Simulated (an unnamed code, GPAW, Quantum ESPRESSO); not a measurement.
# Bands by layer and vacuum level of monolayer T-MnS2, part 4 of 8

Aim: the bands that angle-resolved photoemission would see on monolayer T-MnS2, and the vacuum level.

unnamed code, Quantum ESPRESSO 7.5 and GPAW 26.7.0; DFT, LDA, plane-wave PAW, default files, scalar-relativistic (the session's first sound run).

So far. Step 2 (The crystal that the slab is cut from): This run is spin-polarised, with a net moment of 2.92 μB a cell. At the Fermi level the DOS is 1.03 states/eV a cell, and on the broadened curves S 3p holds 52 % of the total there. Step 4 (Bands by layer): The largest force component on a free atom is 0.067 eV/Å. The relaxation held a dispersion term that this run leaves out, so the two needn't agree; the term doesn't enter the levels.

## 5. The same cell in Quantum ESPRESSO

This step: DFT, LDA, plane waves, ultrasoft GBRV pseudopotentials, scalar-relativistic (Quantum ESPRESSO 7.5).

The main run's cell is run in Quantum ESPRESSO, with other potentials, to see which digits hang on the program.

Input file scf.in:

```
&control
  calculation = 'scf'
  prefix = 'pes'
  outdir = './tmp'
  pseudo_dir = './pp'
  tprnfor = .true.
/
&system
  ibrav = 0
  nat = 3
  ntyp = 2
  ecutwfc = 40.0
  ecutrho = 200.0
  occupations = 'smearing'
  nbnd = 23
  smearing = 'fd'
  degauss = 0.00367
  nspin = 2
  starting_magnetization(2) = 0.267
/
&electrons
  conv_thr = 3e-09
  mixing_beta = 0.3
  electron_maxstep = 120
  mixing_mode = 'local-TF'
/
ATOMIC_SPECIES
S 32.0600 s_lda_v1.4.uspp.F.UPF
Mn 54.9380 mn_lda_v1.5.uspp.F.UPF
CELL_PARAMETERS angstrom
 3.362158191 -0.000000000 0.000000000
 -1.681079095 2.911714405 0.000000000
 0.000000000 0.000000000 17.614127908
ATOMIC_POSITIONS crystal
S -0.000000000 -0.000000000 0.570655611
Mn 0.666666667 0.333333333 0.500000000
S 0.333333333 0.666666667 0.429344389
K_POINTS automatic
12 12 1 0 0 0
```

Started as:

```bash
$ OMP_NUM_THREADS=1 mpirun -n 8 pw.x -nk 8 -in scf.in > scf.out
```

Output:

```text
Program PWSCF v.7.5 starts

     This program is part of the open-source Quantum ESPRESSO suite
     for quantum simulation of materials; please cite
         "P. Giannozzi et al., J. Phys.:Condens. Matter 21 395502 (2009);
         "P. Giannozzi et al., J. Phys.:Condens. Matter 29 465901 (2017);
         "P. Giannozzi et al., J. Chem. Phys. 152 154105 (2020);
          URL
     in publications or presentations arising from this work. More details at

     Parallel version (MPI & OpenMP), running on       8 processor cores
     Number of MPI processes:                 8
     Threads/MPI process:                     1

     MPI processes distributed on     1 nodes
     18990 MiB available memory on the printing compute node when the environment starts

     Current dimensions of program PWSCF are:
     Max number of different atomic species (ntypx) = 10
     Max number of k-points (npk) =  40000
     Max angular momentum in pseudopotentials (lmaxx) =  4
     Message from routine setup:
     using ibrav=0 with symmetry is DISCOURAGED, use correct ibrav instead

     K-points division:     npool     =       8
     Subspace diagonalization in iterative solution of the eigenvalue problem:
     a serial algorithm will be used

     G-vector sticks info
     --------------------
     sticks:   dense  smooth     PW     G-vecs:    dense   smooth      PW
     Sum         559     439    139                55667    39729    6631

     Using Slab Decomposition

     bravais-lattice index     =            0
     lattice parameter (alat)  =       6.3536  a.u.
     unit-cell volume          =    1163.6561 (a.u.)^3
     number of atoms/cell      =            3
     number of atomic types    =            2
     number of electrons       =        27.00
     number of Kohn-Sham states=           23
     kinetic-energy cutoff     =      40.0000  Ry
     charge density cutoff     =     200.0000  Ry
     scf convergence threshold =      3.0E-09
     mixing beta               =       0.3000
     number of iterations used =            8  local-TF  mixing
     Exchange-correlation=  SLA  PZ   NOGX NOGC
                           (   1   1   0   0   0   0   0)

     celldm(1)=   6.353558  celldm(2)=   0.000000  celldm(3)=   0.000000
     celldm(4)=   0.000000  celldm(5)=   0.000000  celldm(6)=   0.000000

     crystal axes: (cart. coord. in units of alat)
               a(1) = (   1.000000  -0.000000   0.000000 )
               a(2) = (  -0.500000   0.866025   0.000000 )
               a(3) = (   0.000000   0.000000   5.238935 )

     reciprocal axes: (cart. coord. in units 2 pi/alat)
               b(1) = (  1.000000  0.577350 -0.000000 )
               b(2) = (  0.000000  1.154701 -0.000000 )
               b(3) = ( -0.000000 -0.000000  0.190878 )

     PseudoPot. # 1 for S  read from file:
     ./pp/s_lda_v1.4.uspp.F.UPF
     Pseudo is Ultrasoft + core correction, Zval =  6.0
     Generated by new atomic code, or converted to UPF format
     Using radial grid of  907 points,  6 beta functions with:
                l(1) =   0
                l(2) =   0
                l(3) =   1
                l(4) =   1
                l(5) =   2
                l(6) =   2
     Q(r) pseudized with  8 coefficients,  rinner =    1.300   1.300   1.300
                                                       1.300   1.300

     PseudoPot. # 2 for Mn read from file:
     ./pp/mn_lda_v1.5.uspp.F.UPF
     Pseudo is Ultrasoft + core correction, Zval = 15.0
     Generated by new atomic code, or converted to UPF format
     Using radial grid of  859 points,  6 beta functions with:
                l(1) =   0
                l(2) =   0
                l(3) =   1
                l(4) =   1
                l(5) =   2
                l(6) =   2
     Q(r) pseudized with  8 coefficients,  rinner =    0.950   0.950   0.950
                                                       0.950   0.950

     atomic species   valence    mass     pseudopotential
     S                 6.00    32.06000     S ( 1.00)
     Mn               15.00    54.93800     Mn( 1.00)

     Starting magnetic structure
     atomic species   magnetization
     S               0.000
     Mn              0.267

     12 Sym. Ops., with inversion, found ( 6 have fractional translation)

   Cartesian axes

     site n.     atom                  positions (alat units)
         1        S      tau(   1) = (   0.0000000   0.0000000   2.9896276  )
         2        Mn     tau(   2) = (   0.5000000   0.2886751   2.6194675  )
         3        S      tau(   3) = (  -0.0000000   0.5773503   2.2493073  )

     number of k points=    19  Fermi-Dirac smearing, width (Ry)=  0.0037
                       cart. coord. in units 2pi/alat
        k(    1) = (   0.0000000   0.0000000   0.0000000), wk =   0.0069444
        k(    2) = (   0.0000000   0.0962250   0.0000000), wk =   0.0416667
        k(    3) = (   0.0000000   0.1924501   0.0000000), wk =   0.0416667
        k(    4) = (   0.0000000   0.2886751   0.0000000), wk =   0.0416667
        k(    5) = (   0.0000000   0.3849002   0.0000000), wk =   0.0416667
        k(    6) = (   0.0000000   0.4811252   0.0000000), wk =   0.0416667
        k(    7) = (   0.0000000  -0.5773503   0.0000000), wk =   0.0208333
        k(    8) = (   0.0833333   0.1443376   0.0000000), wk =   0.0416667
        k(    9) = (   0.0833333   0.2405626   0.0000000), wk =   0.0833333
        k(   10) = (   0.0833333   0.3367877   0.0000000), wk =   0.0833333
        k(   11) = (   0.0833333   0.4330127   0.0000000), wk =   0.0833333
        k(   12) = (   0.0833333   0.5292377   0.0000000), wk =   0.0833333
        k(   13) = (   0.1666667   0.2886751   0.0000000), wk =   0.0416667
        k(   14) = (   0.1666667   0.3849002   0.0000000), wk =   0.0833333
        k(   15) = (   0.1666667   0.4811252   0.0000000), wk =   0.0833333
        k(   16) = (   0.1666667   0.5773503   0.0000000), wk =   0.0416667
        k(   17) = (   0.2500000   0.4330127   0.0000000), wk =   0.0416667
        k(   18) = (   0.2500000   0.5292377   0.0000000), wk =   0.0833333
        k(   19) = (   0.3333333   0.5773503   0.0000000), wk =   0.0138889

     Dense  grid:    55667 G-vectors     FFT dimensions: (  30,  30, 150)

     Smooth grid:    39729 G-vectors     FFT dimensions: (  27,  27, 135)

     Check: negative core charge=   -0.000013
     Generating pointlists ...
     new r_m :   0.2829 (alat units)  1.7974 (a.u.) for type    1
[...]
ethr =  1.52E-10,  avg # of iterations =  4.4

     negative rho (up, down):  2.041E-03 8.294E-04

     total energy              =    -259.47311790 Ry
     estimated scf accuracy    <          3.4E-09 Ry

     total magnetization       =     2.95 Bohr mag/cell
     absolute magnetization    =     3.10 Bohr mag/cell

     iteration # 16     ecut=    40.00 Ry     beta= 0.30
     Davidson diagonalization with overlap
     ethr =  1.25E-11,  avg # of iterations =  2.8

     negative rho (up, down):  2.053E-03 8.368E-04

     Magnetic moment per site  (integrated on atomic sphere of radius R)
     atom   1 (R=0.283)  charge=  3.8034  magn=  0.0046
     atom   2 (R=0.283)  charge= 12.8561  magn=  2.6699
     atom   3 (R=0.283)  charge=  3.8034  magn=  0.0046

     End of self-consistent calculation

 ------ SPIN UP ------------

          k = 0.0000 0.0000 0.0000 (  4951 PWs)   bands (ev):

   -82.2606 -51.3459 -51.3459 -51.3442 -16.0901 -14.1034  -6.9752  -6.1704
    -6.1704  -4.2234  -4.2234  -2.9763  -2.7548  -1.7495  -1.7495   0.5538
     0.5538   3.3959   3.7342   4.2848   4.3375   5.8482   6.2138

          k = 0.0000 0.0962 0.0000 (  4999 PWs)   bands (ev):

   -82.2605 -51.3476 -51.3463 -51.3440 -16.0013 -14.0748  -6.8901  -6.2765
    -6.1287  -4.3300  -4.2882  -3.0998  -2.6086  -1.9521  -1.7799   0.1560
     0.4705   3.5339   3.8786   4.4368   4.7441   5.9348   6.4966

          k = 0.0000 0.1925 0.0000 (  5011 PWs)   bands (ev):

   -82.2602 -51.3522 -51.3474 -51.3433 -15.7434 -13.9979  -6.6530  -6.5124
    -6.0171  -4.7512  -4.4319  -3.4129  -2.3542  -2.2575  -1.9293  -0.5604
     0.3215   3.9067   4.2038   4.8043   5.2861   5.9804   6.8683

          k = 0.0000 0.2887 0.0000 (  5009 PWs)   bands (ev):

   -82.2597 -51.3585 -51.3490 -51.3424 -15.3450 -13.9000  -6.8023  -6.2918
    -5.8827  -5.4953  -4.5359  -3.6476  -2.6535  -2.3962  -2.2648  -0.7711
     0.2457   4.3256   4.6456   4.9573   5.5119   6.2444   6.7048

          k = 0.0000 0.3849 0.0000 (  4975 PWs)   bands (ev):

   -82.2593 -51.3647 -51.3505 -51.3415 -14.8616 -13.8270  -7.1790  -6.2974
    -5.7993  -5.7159  -4.4724  -3.7640  -3.2814  -2.7408  -2.6765  -0.4200
     0.2481   4.1085   5.1802   5.3858   5.8052   6.3150   6.7729

          k = 0.0000 0.4811 0.0000 (  4965 PWs)   bands (ev):

   -82.2590 -51.3693 -51.3517 -51.3408 -14.3852 -13.8420  -7.7019  -6.4007
    -5.7881  -5.4897  -4.1979  -3.8187  -3.6686  -3.2658  -3.0379  -0.0733
     0.2726   3.9211   4.9856   5.6746   6.2621   6.8707   7.5163

          k = 0.0000-0.5774 0.0000 (  4970 PWs)   bands (ev):

   -82.2588 -51.3710 -51.3521 -51.3406 -14.0659 -13.9767  -7.9415  -6.3602
    -5.7947  -5.4795  -3.8031  -3.7891  -3.7399  -3.6578  -3.3305   0.0552
     0.2841   3.9081   4.7574   5.9653   6.0951   7.7795   8.1539

          k = 0.0833 0.1443 0.0000 (  4981 PWs)   bands (ev):

   -82.2603 -51.3506 -51.3472 -51.3435 -15.8278 -14.0219  -6.7254  -6.4436
    -6.0583  -4.5007  -4.4871  -3.3271  -2.3911  -2.1911  -1.9069  -0.2507
     0.2228   3.7920   4.1034   4.7100   5.3461   6.0827   6.4281

          k = 0.0833 0.2406 0.0000 (  4996 PWs)   bands (ev):

[...]
-0.0083   4.2601   4.4749   5.1437   5.6636   6.1524   6.8448

          k = 0.0833 0.3368 0.0000 (  4976 PWs)   bands (ev):

[...]
0.0073   4.5290   5.0277   5.3002   5.9237   6.4434   6.7335

          k = 0.0833 0.4330 0.0000 (  4981 PWs)   bands (ev):

[...]
0.0867   4.2979   5.4072   5.8265   6.0374   6.6573   7.2023

          k = 0.0833 0.5292 0.0000 (  4955 PWs)   bands (ev):

[...]
0.0774   4.2048   5.2151   5.9930   6.3363   7.3110   7.5762

          k = 0.1667 0.2887 0.0000 (  4985 PWs)   bands (ev):

[...]
-0.2830   4.8122   4.8255   5.6372   6.2796   6.4355   6.8845

          k = 0.1667 0.3849 0.0000 (  4968 PWs)   bands (ev):

[...]
-0.0596   4.9392   5.4532   6.0002   6.5907   6.9254   7.1534

          k = 0.1667 0.4811 0.0000 (  4952 PWs)   bands (ev):

[...]
-0.0183   4.8612   5.8198   6.4195   6.6727   7.1247   7.6231

          k = 0.1667 0.5774 0.0000 (  4940 PWs)   bands (ev):

[...]
-0.0852   4.8485   5.9036   6.4775   6.8437   6.9245   8.1744

          k = 0.2500 0.4330 0.0000 (  4964 PWs)   bands (ev):

[...]
------ SPIN DOWN ----------

[...]
k = 0.0000-0.5774 0.0000 (  4970 PWs)   bands (ev):

[...]
k = 0.0833 0.5292 0.0000 (  4955 PWs)   bands (ev):

[...]
1.4253   4.5990   5.3974   6.3554   6.6515   7.4241   7.7131

          k = 0.1667 0.2887 0.0000 (  4985 PWs)   bands (ev):

[...]
0.9589   4.8668   4.9378   5.7280   6.5508   6.6635   7.2155

          k = 0.1667 0.3849 0.0000 (  4968 PWs)   bands (ev):

[...]
1.2252   5.1230   5.5845   6.2129   6.7725   7.0530   7.3423

          k = 0.1667 0.4811 0.0000 (  4952 PWs)   bands (ev):

[...]
1.3099   5.1431   6.0631   6.6059   7.0191   7.2437   7.8673

          k = 0.1667 0.5774 0.0000 (  4940 PWs)   bands (ev):

   -79.1962 -48.4152 -48.3991 -48.3815 -13.9082 -13.7682  -7.2117  -6.2262
    -5.1297  -4.6795  -3.9995  -3.6847  -1.3630  -0.9000  -0.7260   0.8209
     1.2702   5.2231   6.0117   6.8614   7.1327   7.2262   8.2154

          k = 0.2500 0.4330 0.0000 (  4964 PWs)   bands (ev):

   -79.1963 -48.4119 -48.4001 -48.3818 -14.1891 -13.6545  -6.5355  -6.4374
    -5.4278  -4.5123  -4.4376  -3.3396  -1.1790  -0.9500  -0.5906   0.4931
     1.2493   5.5865   5.7901   6.9485   7.6695   7.6885   7.7664

          k = 0.2500 0.5292 0.0000 (  4947 PWs)   bands (ev):

   -79.1961 -48.4122 -48.4034 -48.3814 -13.8917 -13.6906  -6.8213  -6.3155
    -5.7912  -4.5926  -4.0905  -3.7520  -1.3117  -0.8024  -0.6221   0.5990
     1.0711   5.6956   6.2704   7.0403   7.8495   7.9001   8.1843

          k = 0.3333 0.5774 0.0000 (  4944 PWs)   bands (ev):

   -79.1961 -48.4084 -48.4084 -48.3812 -13.7414 -13.7414  -6.4869  -6.3436
    -6.3436  -4.5319  -3.9770  -3.9770  -1.3571  -0.6504  -0.6504   0.7523
     0.7523   5.7734   6.8772   6.8773   7.7073   8.5475   8.6437

     the Fermi energy is    -1.7431 ev

!    total energy              =    -259.47311778 Ry
     estimated scf accuracy    <          4.4E-10 Ry
     smearing contrib. (-TS)   =      -0.00049689 Ry
     internal energy E=F+TS    =    -259.47262089 Ry

     The total energy is F=E-TS. E is the sum of the following terms:
     one-electron contribution =   -1084.45417109 Ry
     hartree contribution      =     542.11221746 Ry
     xc contribution           =     -43.01735176 Ry
     ewald contribution        =     325.88668450 Ry

     total magnetization       =     2.95 Bohr mag/cell
     absolute magnetization    =     3.10 Bohr mag/cell

     convergence has been achieved in  16 iterations

     negative rho (up, down):  2.053E-03 8.368E-04

     Forces acting on atoms (cartesian axes, Ry/au):

     atom    1 type  1   force =     0.00000000    0.00000000    0.00313049
     atom    2 type  2   force =     0.00000000    0.00000000    0.00000000
     atom    3 type  1   force =     0.00000000   -0.00000000   -0.00313049

     Total force =     0.004427     Total SCF correction =     0.000010

     XML data file, charge density, pseudopotentials, collected wavefunctions

     Called by init_run:

     Called by electrons:

     Called by c_bands:

     Called by *egterg:

     Called by h_psi:

     General routines

     Parallel routines

=------------------------------------------------------------------------------=
   JOB DONE.
=------------------------------------------------------------------------------=
```

Numbers from this step:

- free energy: -3530.3116 eV
- Fermi energy: -1.743 eV
- absolute magnetization: 3.1 μB
- magnetization: 2.95 μB
- site moments: 0.0046, 2.670, 0.0046 μB

The cell carries a net spin moment of 2.95 μB and an absolute one of 3.10 μB.

## 6. Quantum ESPRESSO: planar potential

pp.x writes the bare plus Hartree potential and average.x takes its planar mean, whose flat part in the vacuum is the vacuum level.

Input file pp.in:

```
&inputpp
  prefix = 'pes'
  outdir = './tmp'
  filplot = 'v.dat'
  plot_num = 11
/
```

Input file average.in:

```
1
v.dat
1.0
400
3
3.779
```

Started as:

```bash
$ OMP_NUM_THREADS=1 pp.x -in pp.in > pp.out
$ OMP_NUM_THREADS=1 average.x < average.in > average.out
```

Output:

```text
[banner, memory and clock lines left out]
Program POST-PROC v.7.5 starts

          URL

     ./tmp/pes.save/

     IMPORTANT: XC functional enforced from input :
     Exchange-correlation= PZ
                           (   1   1   0   0   0   0   0)
     Any further DFT definition will be discarded
     Please, verify this is what you really want

     G-vector sticks info

     Check: negative core charge=   -0.000013

     negative rho (up, down):  2.053E-03 8.368E-04

     Calling punch_plot, plot_num =  11
     Writing data to file  v.dat
     Message from routine chdens:
     namelist plot not found or invalid, exiting
```

From the Fermi level. Planar mean, electrostatic potential against z:

```tsv
z (Å)	planar mean, electrostatic potential (eV)
0	6.07
1	6.07
2	6.07
3	6.07
4	6.07
5	6.05
6	5.71
7	-1.72
8	-8.38
9	-14.4
10	-12.1
11	3.65
12	5.96
13	6.07
14	6.07
15	6.07
16	6.07
17	6.07
```

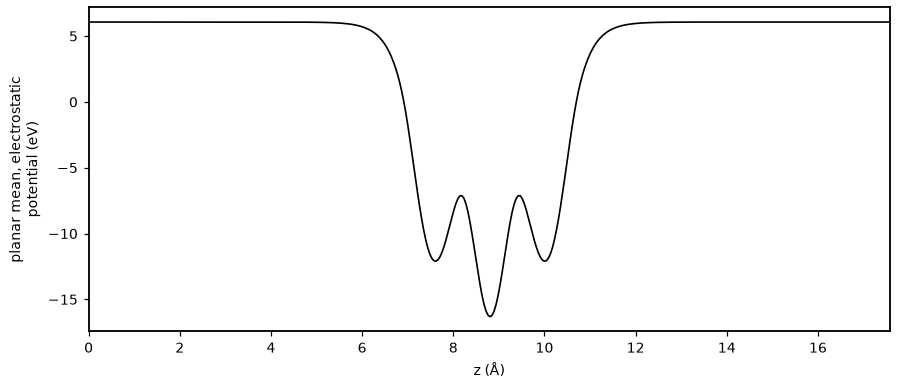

Planar mean, electrostatic potential against z.

(Part 4 of 8 ends here.)

[Logs are printed without paths, hosts, clocks, repeated set-up lines and the standing remarks that a program may print on its own settings, such as how far it seeks lower states.]

[Hosts, paths, dates, database ids (printed as entryN), source tags and the programs' standing remarks are cut or masked in the printed files.]

[Maps of the electrostatic potential energy from the unnamed code leave out the sawtooth potential of an applied field or a dipole correction, so their vacuum need not be flat; work functions include it.]
